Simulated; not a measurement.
# Cs2HgSe2: what the settings do to the optical spectrum

How far do the settings move the optical read-outs of Cs2HgSe2?

Method: DFT, PBE, plane-wave PAW, default files, scalar-relativistic, independent-particle optical response without local fields.

### 1. Starting point

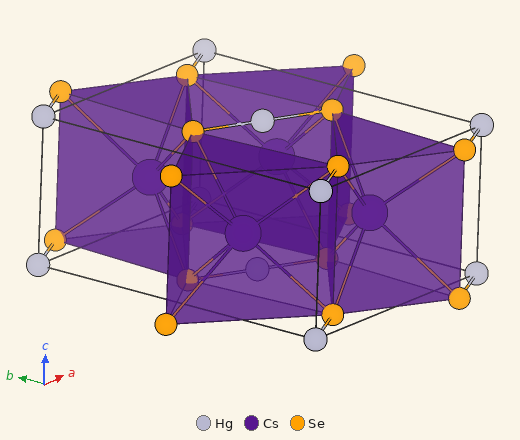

The starting structure, seen from a free direction (mercury light grey, caesium purple, selenium orange). Some periodic images of atoms are drawn too.

### 2. Spectrum

The spectrum is a sum over vertical transitions between filled and empty bands at the fixed density, so many empty bands are needed.

input.yaml reads:

```yaml
crystal:
  lattice:
    - [8.1849, 0.0, 0.0]
    - [0.0, 10.3302, 0.0]
    - [0.0, 0.0, 4.7112]
  atoms:
    - { symbol: Hg, position: [0.0, 0.0, 0.0] }
    - { symbol: Hg, position: [0.5, 0.5, 0.0] }
    - { symbol: Cs, position: [0.10778, 0.33311, 0.5] }
    - { symbol: Cs, position: [0.89222, 0.66689, 0.5] }
    - { symbol: Cs, position: [0.60778, 0.16689, 0.5] }
    - { symbol: Cs, position: [0.39222, 0.83311, 0.5] }
    - { symbol: Se, position: [0.26975, 0.09445, 0.0] }
    - { symbol: Se, position: [0.73025, 0.90555, 0.0] }
    - { symbol: Se, position: [0.76975, 0.40555, 0.0] }
    - { symbol: Se, position: [0.23025, 0.59445, 0.0] }
kpoints:
  mp_grid: { grid: [3, 3, 5] }
scf:
  occupations: { method: fixed }
hamiltonian:
  xc: pbe
  pseudopotentials: { kind: paw }
output:
  optics:
    e_range: [0, 14]
    de: 0.05
    sigma: 0.15
    nscf_kmesh: { grid: [4, 2, 6] }
    bands: { spectra_wanted_up_to: 14 }
```

Launch:

```
$ dft run input.yaml --threads 4 --pin off --max-ram 8192MiB --backend cpu --events-out ev --progress --plain --runs-dir out
```

Numbers of over 12 decimals in the logs are rounded to 6 here.

What it wrote:

```text
[...]
Crystal: 10 atoms, lattice volume = 398.340 Å³
Basis set: ecut = 420 eV, 7743 PW (Γ)
Bands: 84, of which v1, the nominal top of the filled ones, is band 70 counted from 1 (69 counted from 0)
[...]
Space group: Pbam (ITA 55), of the structure as read, at distance tolerance 7.4e-5 Å
k-points: 12 of 45
[...]
preconditioner: auto → Resta (q_TF=auto, 2.292 Å⁻¹)  ε∞=3.5  [insulator: Δε(μ)=1.995 eV  Ē_g=10.262 eV  n_scr=76 (ndim 8)  ℏωp=16.2 eV  f_vac=0.107  ε∞_Penn≈3.5]
[...]
SCF 1 converged in 11 iterations: F = -72195.094620 eV  dr2 = 1.02e-12
[...]
SCF converged after 11 iterations
Free energy (F): -72195.094620 eV
[...]
Fermi energy:    5.265647 eV
[...]
(head of the table of spectra)
# eps_inf(xx yy zz) = 6.391334 4.555323 4.023899
# eps_inf_bands = all
# eps_inf_summed_bands(xx yy zz) = 6.325131 4.483848 3.950732
# eps_inf_completed(xx yy zz) = 6.391334 4.555323 4.023899
# k_sum = mesh_cells
# eps2_relative_error = 0.0005
# eps_inf_relative_error = 0.0040
# f_sum_n_eff(xx yy zz) = 74.971534 73.508249 72.971354 of n_electrons = 140.000000
# f_sum_n_eff_momentum_only(xx yy zz) = 65.682779 64.116552 63.667103
# n_bands = 187
# n_bands_set_by = photon_energy
# valid_up_to_ev = 19.458797
# evaluated_top_ev = 135.850000
# all_electron_strengths = true
# band_completion = completed
# lanczos_steps = 7
# wanted_up_to_ev = 14.000000
# change_inside_cells = 0.0004 (estimated)
```

Elapsed: 6.1 min, on 4 threads of Arm Neoverse V2, shared host; peak memory 5 GiB; 20 min of CPU time.

This step gave:

```
electronic dielectric constant ε∞, mean over x, y and z (by symmetry where fewer were run)                                                          : 4.990
absorption onset, first axis (α over 10⁴ cm⁻¹, or the direct gap if that lies higher)                                                               : 2.435 eV
main peak of Im epsilon, first axis                                                                                                                 : 4.205 eV
photocurrent from vertical transitions in a film 500 nm thick on a perfect mirror (two passes), AM1.5G, no front reflection, all carriers collected : 7.924 mA/cm²
least direct gap on the mesh                                                                                                                        : 2.031 eV
bands summed                                                                                                                                        : 187
spectra valid up to                                                                                                                                 : 19.46 eV
program's estimate of the k-sum error in Im epsilon                                                                                                 : 0.05 %
electrons in the f-sum                                                                                                                              : 74.97
```

The Im ε has structure finer than the step of the table below, so its rows give means over 0.5 eV, whole bins alone (the curve runs from 0 to 14 eV). Peaks (eV: height): E ∥ x 3.10: 8.55, 4.20: 18.1; E ∥ y 4.30: 5.03, 6.20: 6.12, 12.95: 2.91; E ∥ z 6.25: 7.02.

Im ε against photon energy; means over each step:

| photon energy (eV) | E ∥ x | E ∥ y | E ∥ z |
| --- | --- | --- | --- |
| 1.5 | 0 | 0 | 0 |
| 2.0 | 0.00406 | 0.00308 | 0.0270 |
| 2.5 | 1.10 | 0.609 | 0.410 |
| 3.0 | 6.86 | 1.97 | 0.746 |
| 3.5 | 6.38 | 3.10 | 1.07 |
| 4.0 | 12.5 | 3.83 | 1.50 |
| 4.5 | 13.4 | 4.34 | 2.74 |
| 5.0 | 5.82 | 3.01 | 3.28 |
| 5.5 | 4.42 | 3.52 | 3.86 |
| 6.0 | 2.59 | 5.18 | 5.33 |
| 6.5 | 2.05 | 5.62 | 6.05 |
| 7.0 | 2.09 | 4.85 | 3.95 |
| 7.5 | 2.11 | 3.57 | 3.16 |
| 8.0 | 1.23 | 2.27 | 2.89 |
| 8.5 | 1.07 | 1.48 | 2.41 |
| 9.0 | 1.01 | 1.24 | 2.11 |
| 9.5 | 1.03 | 1.10 | 1.48 |
| 10.0 | 1.41 | 1.31 | 1.44 |
| 10.5 | 1.94 | 1.46 | 1.54 |
| 11.0 | 1.54 | 1.50 | 1.32 |
| 11.5 | 1.51 | 1.68 | 1.31 |
| 12.0 | 1.62 | 1.83 | 1.83 |
| 12.5 | 2.40 | 2.63 | 2.22 |
| 13.0 | 2.32 | 2.76 | 2.00 |
| 13.5 | 2.23 | 2.66 | 2.46 |

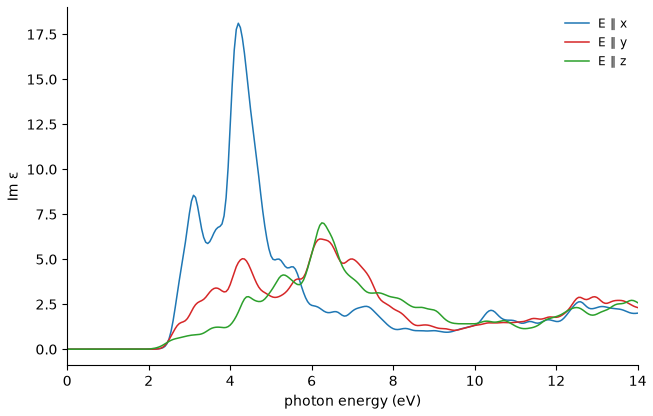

Im ε, plotted against photon energy.

### 3. Functional LDA

Another local or semilocal functional on the same cell shows how much of the result is the choice of functional.

This step: DFT, LDA, plane-wave PAW, default files, scalar-relativistic, independent-particle optical response without local fields.

input.yaml, as its differences from that of step 2:

```diff
@@ -21,3 +21,3 @@
 hamiltonian:
-  xc: pbe
+  xc: lda
   pseudopotentials: { kind: paw }
```

What it wrote:

```text
[...]
Crystal: 10 atoms, lattice volume = 398.340 Å³
Basis set: ecut = 420 eV, 7743 PW (Γ)
Bands: 84, of which v1, the nominal top of the filled ones, is band 70 counted from 1 (69 counted from 0)
[...]
k-points: 12 of 45
[...]
SCF 1 converged in 11 iterations: F = -70606.107194 eV  dr2 = 1.11e-12
[...]
SCF converged after 11 iterations
Free energy (F): -70606.107194 eV
[...]
Fermi energy:    4.948014 eV
[...]
(head of the table of spectra)
# eps_inf(xx yy zz) = 6.765946 4.802102 4.220964
# eps_inf_bands = all
# eps_inf_summed_bands(xx yy zz) = 6.699224 4.730121 4.147392
# eps_inf_completed(xx yy zz) = 6.765946 4.802102 4.220964
# k_sum = mesh_cells
# eps2_relative_error = 0.0005
# eps_inf_relative_error = 0.0040
# f_sum_n_eff(xx yy zz) = 74.959491 73.461441 72.915069 of n_electrons = 140.000000
# f_sum_n_eff_momentum_only(xx yy zz) = 65.705586 64.122941 63.668349
# n_bands = 188
# n_bands_set_by = photon_energy
# valid_up_to_ev = 19.342714
# evaluated_top_ev = 136.000000
# all_electron_strengths = true
# band_completion = completed
# lanczos_steps = 7
# wanted_up_to_ev = 14.000000
# change_inside_cells = 0.0005 (estimated)
```

Wall time 6.5 min (4 threads); peak memory 5 GiB; 22 min of CPU time.

Read-outs, printed or worked out from the files:

- electronic dielectric constant ε∞, mean over x, y and z (by symmetry where fewer were run): 5.263
- absorption onset, first axis (α over 10⁴ cm⁻¹, or the direct gap if that lies higher): 2.272 eV
- main peak of Im epsilon, first axis: 4.071 eV
- photocurrent from vertical transitions in a film 500 nm thick on a perfect mirror (two passes), AM1.5G, no front reflection, all carriers collected: 10.94 mA/cm²
- least direct gap on the mesh: 1.822 eV
- bands summed: 188
- spectra valid up to: 19.34 eV
- electrons in the f-sum: 74.96

The Im ε, E ∥ x has structure finer than the step of the table below, so its rows give means over 0.5 eV, whole bins alone (the curve runs from 0 to 14 eV). Peaks (eV: height): base run 3.10: 8.55, 4.20: 18.1; functional LDA 2.95: 9.30, 4.05: 17.7.

The runs together, line E ∥ x. Im ε, E ∥ x against photon energy; means over each step:

| photon energy (eV) | base run | functional LDA |
| --- | --- | --- |
| 1.5 | 0 | 0 |
| 2.0 | 0.00406 | 0.0379 |
| 2.5 | 1.10 | 2.82 |
| 3.0 | 6.86 | 7.97 |
| 3.5 | 6.38 | 6.78 |
| 4.0 | 12.5 | 14.7 |
| 4.5 | 13.4 | 11.3 |
| 5.0 | 5.82 | 5.52 |
| 5.5 | 4.42 | 4.30 |
| 6.0 | 2.59 | 2.43 |
| 6.5 | 2.05 | 2.00 |
| 7.0 | 2.09 | 2.20 |
| 7.5 | 2.11 | 1.98 |
| 8.0 | 1.23 | 1.19 |
| 8.5 | 1.07 | 1.10 |
| 9.0 | 1.01 | 1.04 |
| 9.5 | 1.03 | 1.15 |
| 10.0 | 1.41 | 1.80 |
| 10.5 | 1.94 | 1.78 |
| 11.0 | 1.54 | 1.59 |
| 11.5 | 1.51 | 1.63 |
| 12.0 | 1.62 | 1.99 |
| 12.5 | 2.40 | 2.34 |
| 13.0 | 2.32 | 2.22 |
| 13.5 | 2.23 | 2.03 |

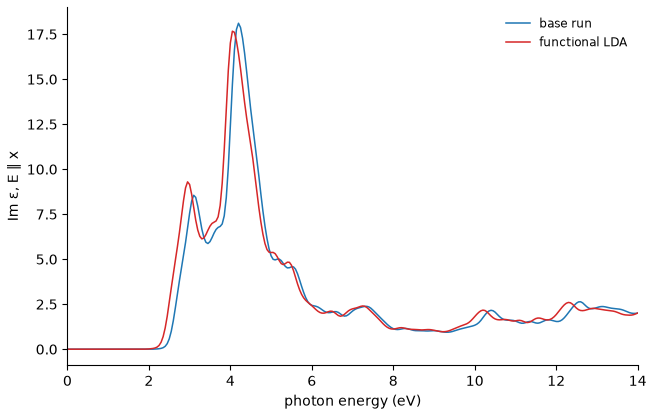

Im ε, E ∥ x, plotted against photon energy.

ε∞ goes from 4.99 to 5.26, the least direct gap goes from 2.03 to 1.82 eV, the onset goes from 2.43 to 2.27 eV and the main peak goes from 4.20 to 4.07 eV, at about the same cost.

### 4. Functional r2SCAN

r2SCAN is a meta-GGA; through the kinetic-energy density it tends to open gaps somewhat over a GGA.

This step: DFT, r2SCAN, plane-wave PAW, default files, scalar-relativistic, independent-particle optical response without local fields.

input.yaml, as its differences from that of step 3:

```diff
@@ -21,3 +21,3 @@
 hamiltonian:
-  xc: lda
+  xc: r2scan
   pseudopotentials: { kind: paw }
```

What it wrote:

```text
[...]
Crystal: 10 atoms, lattice volume = 398.340 Å³
Basis set: ecut = 500 eV, 10101 PW (Γ), exchange–correlation on 240×320×144 points (64 copies of the dense FFT grid, shifted against one another)
Bands: 84, of which v1, the nominal top of the filled ones, is band 70 counted from 1 (69 counted from 0)
[...]
k-points: 12 of 45
[...]
SCF 1 converged in 10 iterations: F = -72322.308487 eV  dr2 = 8.94e-12
[...]
SCF converged after 10 iterations
Free energy (F): -72322.308487 eV
[...]
Fermi energy:    5.007956 eV
[...]
(head of the table of spectra)
# eps_inf(xx yy zz) = 5.767709 4.146934 3.671511
# eps_inf_bands = all
# eps_inf_summed_bands(xx yy zz) = 5.704192 4.078453 3.601495
# eps_inf_completed(xx yy zz) = 5.767709 4.146934 3.671511
# k_sum = mesh_cells
# eps2_relative_error = 0.0007
# eps_inf_relative_error = 0.0042
# f_sum_n_eff(xx yy zz) = 78.514247 77.016303 76.466500 of n_electrons = 140.000000
# f_sum_n_eff_momentum_only(xx yy zz) = 62.356493 60.881140 60.454149
# n_bands = 187
# n_bands_set_by = photon_energy
# valid_up_to_ev = 20.486282
# evaluated_top_ev = 139.300000
# all_electron_strengths = true
# band_completion = completed
# lanczos_steps = 7
# wanted_up_to_ev = 14.000000
# change_inside_cells = 0.0005 (estimated)
```

Elapsed: 11 min, on 4 threads; peak memory 5.3 GiB; 40 min of CPU time.

Read-outs, printed or worked out from the files:

```
electronic dielectric constant ε∞, mean over x, y and z (by symmetry where fewer were run)                                                          : 4.529
absorption onset, first axis (α over 10⁴ cm⁻¹, or the direct gap if that lies higher)                                                               : 2.732 eV
main peak of Im epsilon, first axis                                                                                                                 : 4.522 eV
centre of weight of the strongest loss peak in the window                                                                                           : 8.628 eV
photocurrent from vertical transitions in a film 500 nm thick on a perfect mirror (two passes), AM1.5G, no front reflection, all carriers collected : 4.055 mA/cm²
least direct gap on the mesh                                                                                                                        : 2.379 eV
bands summed                                                                                                                                        : 187
spectra valid up to                                                                                                                                 : 20.49 eV
program's estimate of the k-sum error in Im epsilon                                                                                                 : 0.07 %
electrons in the f-sum                                                                                                                              : 78.51
```

The Im ε, E ∥ x has structure finer than the step of the table below, so its rows give means over 1 eV, whole bins alone (the curve runs from 0 to 14 eV). Peaks (eV: height): base run 3.1: 8.55, 4.2: 18.1; functional r2SCAN 3.4: 7.92, 4.5: 16.7.

The runs together, line E ∥ x. Im ε, E ∥ x against photon energy; means over each step:

| photon energy (eV) | base run | functional r2SCAN |
| --- | --- | --- |
| 1 | 0 | 0 |
| 2 | 0.0469 | 5.1e-4 |
| 3 | 5.50 | 3.38 |
| 4 | 11.8 | 7.63 |
| 5 | 6.82 | 10.0 |
| 6 | 2.87 | 3.52 |
| 7 | 2.14 | 1.99 |
| 8 | 1.36 | 1.87 |
| 9 | 1.00 | 1.03 |
| 10 | 1.50 | 1.01 |
| 11 | 1.60 | 1.69 |
| 12 | 1.75 | 1.42 |
| 13 | 2.37 | 1.92 |

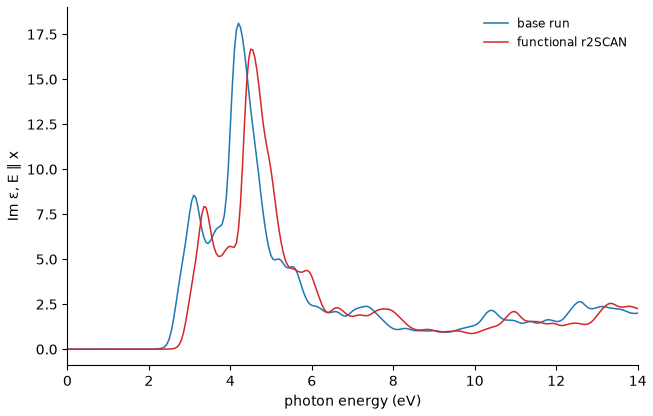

Im ε, E ∥ x against photon energy.

ε∞ goes from 4.99 to 4.53, the least direct gap goes from 2.03 to 2.38 eV, the onset goes from 2.43 to 2.73 eV and the main peak goes from 4.20 to 4.52 eV, at 1.8 times the base run's time.

### 5. Static response with local fields, r2SCAN

A static field by perturbation theory: the induced potential is included, and the Born charges come with it.

This step: DFT, r2SCAN, plane-wave PAW, default files, scalar-relativistic, static field response by perturbation theory with local fields.

input.yaml, as its differences from that of step 4:

```diff
@@ -23,8 +23,2 @@
   pseudopotentials: { kind: paw }
-output:
-  optics:
-    e_range: [0, 14]
-    de: 0.05
-    sigma: 0.15
-    nscf_kmesh: { grid: [4, 2, 6] }
-    bands: { spectra_wanted_up_to: 14 }
+dielectric: {}
```

What it wrote:

```text
[...]
Crystal: 10 atoms, lattice volume = 398.340 Å³
Basis set: ecut = 500 eV, 10101 PW (Γ), exchange–correlation on 240×320×144 points (64 copies of the dense FFT grid, shifted against one another)
Bands: 84, of which v1, the nominal top of the filled ones, is band 70 counted from 1 (69 counted from 0)
[...]
k-points: 23 of 45 (irreducible under 1 space group operation, time reversal used)
[...]
SCF 1 converged in 10 iterations: F = -72322.308487 eV  dr2 = 9.24e-12
[...]
DFPT response loops at Γ: preconditioner auto → Resta (q_TF=auto, 2.292 Å⁻¹)  ε∞=5.1 (no band partly filled); β = 1.00, the filter's whole step (`scf.mixing.beta` (0.50) is not read by the response loops at its default; to damp them type it under 1.00, their step now; it binds the ground state too); Broyden in place of MSR1
[...]
Bands: 71, of which v1, the nominal top of the filled ones, is band 70 counted from 1 (69 counted from 0)
k-points: 24 of 192
[...]
SCF 1 converged in 5 iterations: F = -72321.892275 eV  dr2 = 7.45e-8
[...]
SCF converged after 10 iterations
Free energy (F): -72322.308487 eV
[...]
Fermi energy:    5.007956 eV
[...]
ε∞ (high-frequency dielectric tensor):
[...]
solved inside a basis spanned on kpoints, on 6×4×8 k-points, taken by the longest dipole's decay: ε∞ is read to err by 2.6e-2, Z* by 1.2e-1 e (field_mesh: kpoints solves on kpoints); Z* is corrected for what the basis lacks
```

The job ended after 8.7 min (4 threads; peak memory 6.7 GiB; 34 min of CPU time).

Numbers from this step:

| Quantity | Value |
| --- | --- |
| electronic dielectric constant ε∞, mean over x, y and z (by symmetry where fewer were run) | 3.886 |

ε∞ with local fields:

```
4.66 0.00 0.00
0.00 3.65 0.00
0.00 0.00 3.34
```

Diagonal elements. Born, by row:

| atom | Z*xx (e) | Z*yy (e) | Z*zz (e) |
| --- | --- | --- | --- |
| Hg1 | 2.024 | 0.439 | -0.094 |
| Hg2 | 2.024 | 0.439 | -0.094 |
| Cs3 | 1.168 | 1.27 | 1.315 |
| Cs4 | 1.168 | 1.27 | 1.315 |
| Cs5 | 1.168 | 1.27 | 1.315 |
| Cs6 | 1.168 | 1.27 | 1.315 |
| Se7 | -2.18 | -1.489 | -1.268 |
| Se8 | -2.18 | -1.489 | -1.268 |
| Se9 | -2.18 | -1.489 | -1.268 |
| Se10 | -2.18 | -1.489 | -1.268 |

The principal values of the ε∞ with local fields are 3.34, 3.65 and 4.66.

### 6. The ladder

Missteps, static runs and runs along another axis are left out of this table.

Times are for 4 threads of Arm Neoverse V2, shared host. The runs compared:

| no. | run | electronic dielectric constant ε∞, mean over x, y and z (by symmetry where fewer were run) | least direct gap on the mesh (eV) | absorption onset, first axis (α over 10⁴ cm⁻¹, or the direct gap if that lies higher) (eV) | main peak of Im epsilon, first axis (eV) | time | memory (GiB) |
| --- | --- | --- | --- | --- | --- | --- | --- |
| 1 | spectrum | 4.990 | 2.031 | 2.435 | 4.205 | 6.1 min | 5.0 |
| 2 | functional LDA | 5.263 | 1.822 | 2.272 | 4.071 | 6.5 min | 5.0 |
| 3 | functional r2SCAN | 4.529 | 2.379 | 2.732 | 4.522 | 11 min | 5.3 |

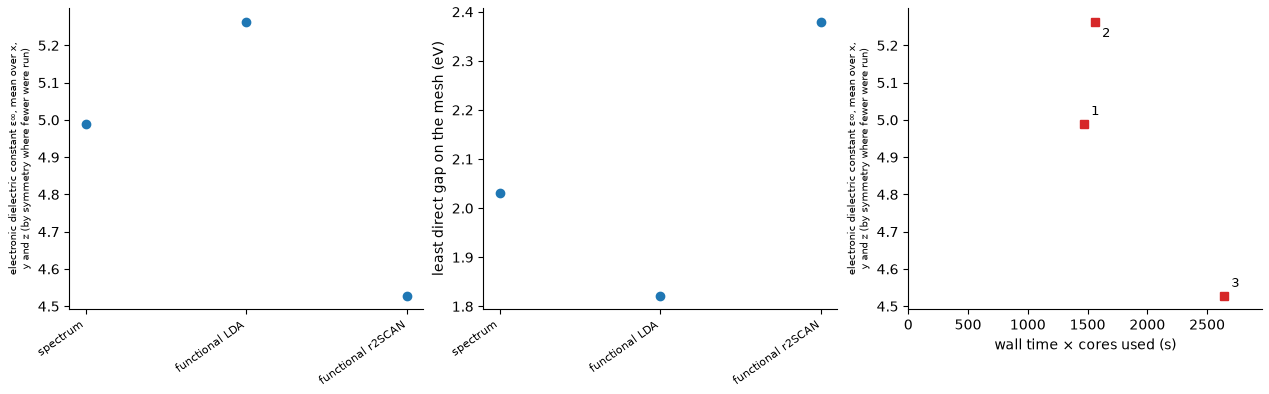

The series as plots; the last panel sets the first result against cost, with the runs numbered as in the table.

### 7. Results

| Quantity | Value |
| --- | --- |
| electronic dielectric constant ε∞, mean over x, y and z (by symmetry where fewer were run) (independent particles) | 4.99 |
| absorption onset, first axis (α over 10⁴ cm⁻¹, or the direct gap if that lies higher) | 2.43 eV |
| main peak of Im epsilon, first axis | 4.20 eV |
| photocurrent from vertical transitions in a film 500 nm thick on a perfect mirror (two passes), AM1.5G, no front reflection, all carriers collected | 7.92 mA/cm² |
| electronic dielectric constant ε∞, mean over x, y and z (by symmetry where fewer were run) (static response with local fields, r2SCAN) | 3.89 |

What this shows: ε∞ moves most in “functional r2SCAN” (-9 %) and “functional LDA” (+5 %). The absorption coefficient passes 10⁴ cm⁻¹ only at 2.43 eV, 0.40 eV above the least direct gap: the lowest transitions are weak or forbidden for this polarisation, or few states take part. Across the runs of step 6 the electronic dielectric constant ε∞, mean over x, y and z (by symmetry where fewer were run) runs from 4.53 (functional r2SCAN) to 5.26 (functional LDA), while the wall time spans a factor of 1.8. In the base spectrum excitons and phonon-assisted transitions are missing, and so are local fields; PBE gaps are as a rule too small, which pulls the onset down and ε∞ up, while the missing spin-orbit coupling works the other way with such heavy atoms. In the base run ε includes the program's bounded estimate of what the bands above those summed add. Spin-orbit coupling is left out although heavy atoms are present.

[Logs are printed without paths, hosts, clocks, repeated set-up lines and the standing remarks that a program may print on its own settings, such as how far it seeks lower states.]

[Hosts, paths, dates, database ids (printed as entryN), source tags and the programs' standing remarks are cut or masked in the printed files.]
